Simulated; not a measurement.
**C2H6Cl2Zr: one molecule under many settings**

How do the results and run time of C2H6Cl2Zr respond when the settings are drawn wide?

The runs use an electronic-structure code, Gaussian basis; the settings change from run to run.

## 1. The relaxed structure

An earlier PBE0-D4 in a triple-zeta def2 set relaxation fixed the geometry. Zr takes a core potential in def2 sets; no spin-orbit term is included.

SMILES `[CH3][Zr]([CH3])([Cl])[Cl]`, 11 atoms, charge 0, spin multiplicity 1.

Atoms are counted from 1 here; the program's logs count them from 0.

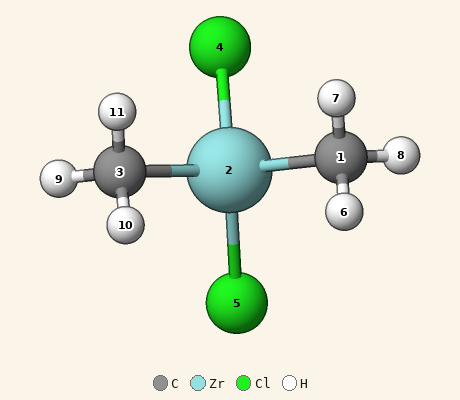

The geometry (carbon grey, zirconium light teal, chlorine green, hydrogen white); atoms are numbered from 1 in the order of the file.

Coordinates:

```
C    -0.9921    0.5063    1.3981
Zr   -0.4153    0.3432   -0.7079
C     1.4160   -0.8566   -0.6755
Cl   -2.0741   -0.8585   -1.8453
Cl    0.1083    2.4828   -1.5060
H    -0.1982    0.9971    1.9741
H    -1.1583   -0.4901    1.8254
H    -1.9122    1.0874    1.5261
H     1.8247   -1.0054   -1.6813
H     2.1834   -0.3625   -0.0672
H     1.2178   -1.8437   -0.2404
```

## 2. wB97/def2-TZVPP

This run has charge +1, multiplicity 2, atoms shaken by 0.08 Å, a grid of angular degree 47, relativity set to none, the search for lower states set to full.

Contents of in.yaml:

```yaml
crystal:
  periodic: [false, false, false]
  atoms:
    - {symbol: C, position_ang: [-1.062754, 0.410367, 1.372591]}
    - {symbol: Zr, position_ang: [-0.443770, 0.347101, -0.724700]}
    - {symbol: C, position_ang: [1.489602, -0.889537, -0.684392]}
    - {symbol: Cl, position_ang: [-2.100957, -0.722401, -1.808632]}
    - {symbol: Cl, position_ang: [0.113809, 2.414122, -1.537178]}
    - {symbol: H, position_ang: [-0.200386, 0.901511, 1.913945]}
    - {symbol: H, position_ang: [-1.205737, -0.556216, 1.815016]}
    - {symbol: H, position_ang: [-1.919162, 1.085774, 1.522495]}
    - {symbol: H, position_ang: [1.896851, -0.983982, -1.746371]}
    - {symbol: H, position_ang: [2.246297, -0.187466, 0.054958]}
    - {symbol: H, position_ang: [1.143077, -1.848206, -0.115002]}
basis:
  gaussian: {orbitals: def2-TZVPP, final_grid: {core_spheres: 20, valence_spheres: 16, degree: 47}}
total_charge: 1
magnetization: {spin_polarized: true, initial_magnetization: 1}
hamiltonian: {xc: {name: wB97}, pseudopotentials: {relativity: none}}
scf: {lower_state_search: full}
```

On the command line:

```
$ dft run in.yaml --threads 4 --pin off --events-out ev --progress --plain --max-ram 11315MiB
```

Standard output, cut to the lines that bear on the results:

```text
Functional definition: wB97
  name "wB97"
  cite "Chai & Head-Gordon, J. Chem. Phys. 128, 084106 (2008) doi:10.1063/1.2834918"
  cite "Becke, J. Chem. Phys. 107, 8554 (1997) doi:10.1063/1.475007"
[...]
  # The coefficients of nought are those of the uniform gas.
[...]
      + integral(e_c_pw_opposite_spin*poly(b97_u_opposite, 1, cos1, cos2, cos3, cos4))
1614 factors; their error is unknown
487 factors; integrals over basis functions are off by at most 2.4e-5 eV
[...]
mean field -28492.90143548 eV, -1047.0948145715 hartree, gradient 8.2e-5 eV, S^2 0.753893; 8 other end points of the search recorded, 0 dependent functions left out
reference -28492.90142191 eV, -1047.0948140730 hartree; 32, 31 occupied and 254, 255 virtual orbitals, 1614 factors
Total energy: -28492.90142191 eV, -1047.0948140730 hartree
```

Run time: 53 s. Hardware: 4 threads of Arm Neoverse V2, shared host; peak memory 1.4 GiB.

⟨S²⟩ 0.754.

## 3. HSE06/STO-3G

This run has atoms shaken by 0.03 Å, finite nuclei, D3(BJ) dispersion, high accuracy.

Contents of in.yaml:

```yaml
crystal:
  periodic: [false, false, false]
  atoms:
    - {symbol: C, position_ang: [-0.996024, 0.534307, 1.426552]}
    - {symbol: Zr, position_ang: [-0.395620, 0.319694, -0.757947]}
    - {symbol: C, position_ang: [1.483897, -0.822448, -0.684108]}
    - {symbol: Cl, position_ang: [-2.044679, -0.858524, -1.845645]}
    - {symbol: Cl, position_ang: [0.085397, 2.468490, -1.528910]}
    - {symbol: H, position_ang: [-0.172728, 0.963569, 1.953981]}
    - {symbol: H, position_ang: [-1.131618, -0.469017, 1.873352]}
    - {symbol: H, position_ang: [-1.860260, 1.038615, 1.484184]}
    - {symbol: H, position_ang: [1.850828, -1.034885, -1.676640]}
    - {symbol: H, position_ang: [2.166649, -0.344329, -0.097622]}
    - {symbol: H, position_ang: [1.280279, -1.815844, -0.257709]}
basis:
  gaussian: {orbitals: STO-3G, nuclear_model: gaussian}
hamiltonian: {xc: {name: HSE06}, dispersion: d3bj}
accuracy: high
```

Same command.

Standard output, cut to the lines that bear on the results:

```text
Functional definition: HSE06
  name "HSE06"
  cite "Heyd, Scuseria & Ernzerhof, J. Chem. Phys. 118, 8207 (2003) doi:10.1063/1.1564060"
  cite "Krukau, Vydrov, Izmaylov & Scuseria, J. Chem. Phys. 125, 224106 (2006) doi:10.1063/1.2404663"
  cite "Heyd & Scuseria, J. Chem. Phys. 120, 7274 (2004) doi:10.1063/1.1668634"
  cite "Ernzerhof & Perdew, J. Chem. Phys. 109, 3313 (1998) doi:10.1063/1.476928"
  cite "Perdew, Burke & Ernzerhof, Phys. Rev. Lett. 77, 3865 (1996) doi:10.1103/PhysRevLett.77.3865"
  parent pbe
[...]
  # The whole range is PBE's own exchange, as in plane waves. The composition of these papers is wPBEh.
[...]
1297 factors; integrals over basis functions are off by at most 3.8e-9 eV
98 factors; integrals over basis functions are off by at most 8.4e-10 eV
[...]
mean field -122279.80201362 eV, -4493.6998397737 hartree, gradient 1.9e-8 eV, S^2 0.000000; 0 other end points of the search recorded, 0 dependent functions left out
reference -122279.80201646 eV, -4493.6998398783 hartree; 46, 46 occupied and 15, 15 virtual orbitals, 1297 factors
Total energy: -122280.03971599 eV, -4493.7085751749 hartree
```

Wall time 2.3 s (4 threads of Arm Neoverse V2, shared host); peak memory 0.28 GiB.

## 4. RPBE/def2-mTZVPP

Contents of in.yaml:

```yaml
crystal:
  periodic: [false, false, false]
  atoms:
    - {symbol: C, position_ang: [-0.992095, 0.506299, 1.398057]}
    - {symbol: Zr, position_ang: [-0.415338, 0.343200, -0.707859]}
    - {symbol: C, position_ang: [1.415972, -0.856597, -0.675535]}
    - {symbol: Cl, position_ang: [-2.074097, -0.858533, -1.845305]}
    - {symbol: Cl, position_ang: [0.108330, 2.482810, -1.506041]}
    - {symbol: H, position_ang: [-0.198213, 0.997071, 1.974080]}
    - {symbol: H, position_ang: [-1.158265, -0.490074, 1.825384]}
    - {symbol: H, position_ang: [-1.912151, 1.087394, 1.526083]}
    - {symbol: H, position_ang: [1.824701, -1.005374, -1.681253]}
    - {symbol: H, position_ang: [2.183363, -0.362520, -0.067205]}
    - {symbol: H, position_ang: [1.217793, -1.843678, -0.240406]}
basis:
  gaussian: {orbitals: def2-mTZVPP}
hamiltonian: {xc: {name: RPBE}}
output: {forces: true}
```

The command is unchanged.

Standard output, cut to the lines that bear on the results:

```text
Functional definition: RPBE
  name "RPBE"
  cite "Hammer, Hansen & Nørskov, Phys. Rev. B 59, 7413 (1999) doi:10.1103/PhysRevB.59.7413"
  cite "Perdew, Burke & Ernzerhof, Phys. Rev. Lett. 77, 3865 (1996) doi:10.1103/PhysRevLett.77.3865"
[...]
1561 factors; their error is unknown
[...]
mean field -28502.40178613 eV, -1047.4439460185 hartree, gradient 4.0e-5 eV, S^2 0.000000; 0 other end points of the search recorded, 0 dependent functions left out
[...]
reference -28502.40185643 eV, -1047.4439486019 hartree; 32, 32 occupied and 123, 123 virtual orbitals, 1561 factors
Total energy: -28502.40185643 eV, -1047.4439486019 hartree
Atom 0 at    -0.992095     0.506299     1.398057 Å, force    -0.024970     0.010495     0.058544 eV/Å
Atom 1 at    -0.415338     0.343200    -0.707859 Å, force     0.021813    -0.019278     0.037237 eV/Å
Atom 2 at     1.415972    -0.856597    -0.675535 Å, force     0.052857    -0.033411    -0.009851 eV/Å
Atom 3 at    -2.074097    -0.858533    -1.845305 Å, force    -0.422140    -0.302517    -0.290826 eV/Å
Atom 4 at     0.108330     2.482810    -1.506041 Å, force     0.131173     0.543694    -0.205362 eV/Å
Atom 5 at    -0.198213     0.997071     1.974080 Å, force     0.201037     0.135532     0.185396 eV/Å
Atom 6 at    -1.158265    -0.490074     1.825384 Å, force    -0.055838    -0.262577     0.145901 eV/Å
Atom 7 at    -1.912151     1.087394     1.526083 Å, force    -0.253115     0.156354     0.069669 eV/Å
Atom 8 at     1.824701    -1.005374    -1.681253 Å, force     0.139367    -0.059822    -0.263363 eV/Å
Atom 9 at     2.183363    -0.362520    -0.067205 Å, force     0.233683     0.112683     0.159257 eV/Å
Atom 10 at     1.217793    -1.843678    -0.240406 Å, force    -0.023866    -0.281152     0.113398 eV/Å
Dipole moment:     0.162401    -0.134116     0.277015 e Å
```

It took 1.8 s on 4 threads of Arm Neoverse V2, shared host.

Largest force 0.596 eV/Å, dipole 1.67 D.

## 5. revPBE0/x2c-TZVPPall

Set apart from the defaults: charge +1, multiplicity 2, restricted open-shell orbitals, atoms shaken by 0.03 Å, finite nuclei, high accuracy.

Contents of in.yaml:

```yaml
crystal:
  periodic: [false, false, false]
  atoms:
    - {symbol: C, position_ang: [-1.016525, 0.494996, 1.398347]}
    - {symbol: Zr, position_ang: [-0.345218, 0.327948, -0.676383]}
    - {symbol: C, position_ang: [1.418939, -0.841164, -0.712948]}
    - {symbol: Cl, position_ang: [-2.063520, -0.772719, -1.892696]}
    - {symbol: Cl, position_ang: [0.172319, 2.519516, -1.459487]}
    - {symbol: H, position_ang: [-0.165975, 1.018552, 2.071169]}
    - {symbol: H, position_ang: [-1.173134, -0.515739, 1.888816]}
    - {symbol: H, position_ang: [-1.858295, 1.044126, 1.533173]}
    - {symbol: H, position_ang: [1.806517, -1.030913, -1.690190]}
    - {symbol: H, position_ang: [2.212318, -0.323800, -0.078373]}
    - {symbol: H, position_ang: [1.216215, -1.870471, -0.200251]}
basis:
  gaussian: {orbitals: x2c-TZVPPall, nuclear_model: gaussian}
total_charge: 1
magnetization: {spin_polarized: false, initial_magnetization: 1}
hamiltonian: {xc: {name: revPBE0}}
accuracy: high
output: {forces: true}
```

Launched as before.

Standard output, cut to the lines that bear on the results:

```text
Functional definition: revPBE0
  name "revPBE0"
  cite "Zhang & Yang, Phys. Rev. Lett. 80, 890 (1998) doi:10.1103/PhysRevLett.80.890"
  cite "Adamo & Barone, J. Chem. Phys. 110, 6158 (1999) doi:10.1063/1.478522"
  cite "Perdew, Burke & Ernzerhof, Phys. Rev. Lett. 77, 3865 (1996) doi:10.1103/PhysRevLett.77.3865"
[...]
5212 factors; integrals over basis functions are off by at most 4.1e-8 eV
[...]
mean field -125198.90460923 eV, -4600.9748815236 hartree, gradient 1.7e-8 eV, S^2 0.750000; 8 other end points of the search recorded, 0 dependent functions left out
[...]
reference -125198.90461583 eV, -4600.9748817664 hartree; 46, 45 occupied and 263, 264 virtual orbitals, 5212 factors
Total energy: -125198.90461583 eV, -4600.9748817664 hartree
Relativity: scalar
Atom 0 at    -1.016525     0.494996     1.398347 Å, force     3.315100    -1.272268     4.174398 eV/Å
Atom 1 at    -0.345218     0.327948    -0.676383 Å, force    -1.308936     1.202992    -1.505898 eV/Å
Atom 2 at     1.418939    -0.841164    -0.712948 Å, force     2.215748    -2.273541     1.981955 eV/Å
Atom 3 at    -2.063520    -0.772719    -1.892696 Å, force     0.995277     0.636397     0.635667 eV/Å
Atom 4 at     0.172319     2.519516    -1.459487 Å, force    -0.317024    -1.308896     0.402032 eV/Å
Atom 5 at    -0.165975     1.018552     2.071169 Å, force    -1.279365    -0.889815    -1.994834 eV/Å
Atom 6 at    -1.173134    -0.515739     1.888816 Å, force     0.177085     0.553738    -1.121967 eV/Å
Atom 7 at    -1.858295     1.044126     1.533173 Å, force    -2.879348     1.882270    -0.131878 eV/Å
Atom 8 at     1.806517    -1.030913    -1.690190 Å, force     0.219781    -0.017108    -0.933681 eV/Å
Atom 9 at     2.212318    -0.323800    -0.078373 Å, force    -0.981658    -0.127091    -0.696112 eV/Å
Atom 10 at     1.216215    -1.870471    -0.200251 Å, force    -0.156660     1.613322    -0.809683 eV/Å
Dipole moment:     0.489346    -0.451105     0.978276 e Å
```

It took 1.8 min on 4 threads of Arm Neoverse V2, shared host; peak memory 3.5 GiB.

Largest force 5.480 eV/Å.

## 6. r2SCAN/def2-TZVPD

Options: finite nuclei, a point charge of 1.00 e beside it, D3(BJ) dispersion.

Contents of in.yaml:

```yaml
crystal:
  periodic: [false, false, false]
  atoms:
    - {symbol: C, position_ang: [-0.992095, 0.506299, 1.398057]}
    - {symbol: Zr, position_ang: [-0.415338, 0.343200, -0.707859]}
    - {symbol: C, position_ang: [1.415972, -0.856597, -0.675535]}
    - {symbol: Cl, position_ang: [-2.074097, -0.858533, -1.845305]}
    - {symbol: Cl, position_ang: [0.108330, 2.482810, -1.506041]}
    - {symbol: H, position_ang: [-0.198213, 0.997071, 1.974080]}
    - {symbol: H, position_ang: [-1.158265, -0.490074, 1.825384]}
    - {symbol: H, position_ang: [-1.912151, 1.087394, 1.526083]}
    - {symbol: H, position_ang: [1.824701, -1.005374, -1.681253]}
    - {symbol: H, position_ang: [2.183363, -0.362520, -0.067205]}
    - {symbol: H, position_ang: [1.217793, -1.843678, -0.240406]}
basis:
  gaussian: {orbitals: def2-TZVPD, nuclear_model: gaussian, point_charges: [{charge: 1.00, position_ang: [4.773, -0.438, -0.730]}]}
hamiltonian: {xc: {name: r2SCAN}, dispersion: d3bj}
output: {forces: true}
```

Launched as before.

Standard output, cut to the lines that bear on the results:

```text
Warning: the engine holds no damping parameters fitted to this dispersion correction and functional, so the run takes those fitted to r2scan beside the three-body term, which d3bj leaves out (hamiltonian.dispersion, under Limitations)
Functional definition: r2SCAN
  name "r2SCAN"
  cite "Furness, Kaplan, Ning, Perdew & Sun, J. Phys. Chem. Lett. 11, 8208 (2020) doi:10.1021/acs.jpclett.0c02405"
  cite "Furness, Kaplan, Ning, Perdew & Sun, J. Phys. Chem. Lett. 11, 9248 (2020) doi:10.1021/acs.jpclett.0c03077"
  parent r2scan
[...]
1535 factors; their error is unknown
[...]
mean field -28501.96351719 eV, -1047.4278399320 hartree, gradient 3.7e-5 eV, S^2 0.000000; 0 other end points of the search recorded, 0 dependent functions left out
[...]
reference -28501.96354772 eV, -1047.4278410541 hartree; 32, 32 occupied and 228, 228 virtual orbitals, 1535 factors
Total energy: -28502.05025321 eV, -1047.4310274218 hartree
Atom 0 at    -0.992095     0.506299     1.398057 Å, force     0.099723    -0.041899    -0.141661 eV/Å
Atom 1 at    -0.415338     0.343200    -0.707859 Å, force    -1.018303     0.388909    -0.008859 eV/Å
Atom 2 at     1.415972    -0.856597    -0.675535 Å, force     1.003828    -0.526587    -0.152576 eV/Å
Atom 3 at    -2.074097    -0.858533    -1.845305 Å, force     0.210149     0.100117     0.113238 eV/Å
Atom 4 at     0.108330     2.482810    -1.506041 Å, force     0.074968    -0.081817     0.033098 eV/Å
Atom 5 at    -0.198213     0.997071     1.974080 Å, force     0.003848     0.038915     0.019392 eV/Å
Atom 6 at    -1.158265    -0.490074     1.825384 Å, force    -0.027285    -0.018282    -0.004212 eV/Å
Atom 7 at    -1.912151     1.087394     1.526083 Å, force     0.001088     0.003750    -0.010304 eV/Å
Atom 8 at     1.824701    -1.005374    -1.681253 Å, force    -0.135217    -0.044459    -0.198510 eV/Å
Atom 9 at     2.183363    -0.362520    -0.067205 Å, force     0.195820     0.270447     0.332730 eV/Å
Atom 10 at     1.217793    -1.843678    -0.240406 Å, force     0.081047     0.003674    -0.007545 eV/Å
Dipole moment:    -0.574047    -0.021138     0.295309 e Å
```

Run time: 7.5 s. Hardware: 4 threads of Arm Neoverse V2, shared host; peak memory 0.45 GiB.

Largest force 1.144 eV/Å, dipole 3.10 D.

[end of part 1 of 2]
